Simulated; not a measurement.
# Li on the V site in LiMgVO₄: how the atoms around it move

Li on the V site in LiMgVO₄, a crystal with space group Cmcm: charge state −1, in a supercell of 56 atoms whose total spin moment was set to 1 μB. The atoms were relaxed with PBEsol.

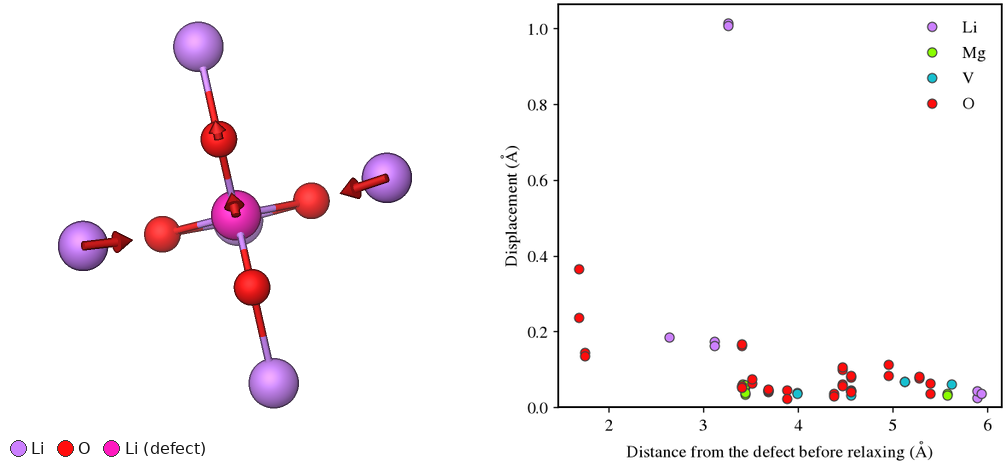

Left: the surroundings of the defect before relaxing, with arrows that show the displacements. Right: how far each other atom moves.

The nearest neighbours of the Li atom are four O. Their distance from it grows from 1.71 to 1.85 Å on average. Li itself leaves the site's centre by 0.49 Å. The largest displacement of another atom is 1.01 Å; beyond 4.2 Å, half the shortest distance between a defect and its periodic image, no atom moves by more than 0.12 Å.

Cost of the run (relaxation of atoms, PBEsol, spin-polarised, Li9Mg8V7O32, 56 atoms, charge -1, k-mesh 1×1×1, cutoff 420 eV): 4.3 min of wall time on 4 threads of Arm Neoverse V2, shared host.
